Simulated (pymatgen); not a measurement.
# X-ray powder lines of KCu₄Se₃

KCu₄Se₃ is tetragonal, space group P4/mmm (No. 123). What is shown is a simulation from the crystal structure: Cu Kα radiation (1.5418 Å), from 0° to 60°, kinematic theory, B factors of 0.5 to 0.6 Å². Lines under 0.5 % of the strongest are left out.

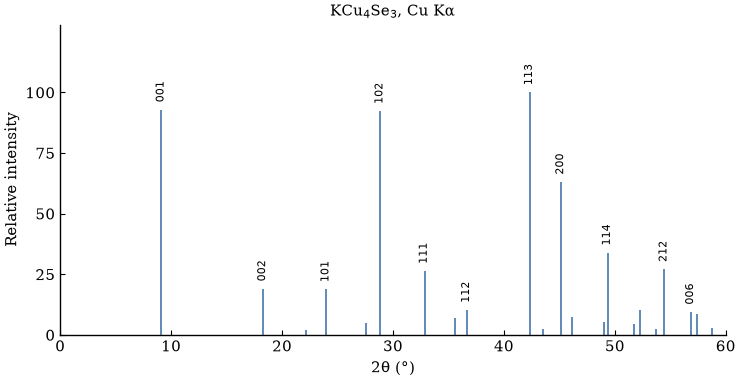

**Which spacing of lattice planes gives the strongest line?** d = λ / (2 sin θ) = 1.5418 / (2 × sin 21.150°) = 2.137 Å; the planes are (113).

**Where would the line at 28.83° stand with Mo Kα radiation (0.71073 Å)?** The spacing stays at 3.097 Å, so sin θ = 0.71073 / (2 × 3.097) = 0.1147 and 2θ = 13.2°.

**(200) stands at 45.12° and (001) at 9.10°. What are a and c of this tetragonal cell?** (200) gives a = d√(h² + k²) = 2.009 × 2.000 = 4.02 Å; (001) gives c = d = 9.720 Å.

Run time: 1.2 s on 1 thread of Arm Neoverse V2, shared host (pymatgen, X-ray powder pattern, KCu4Se3).
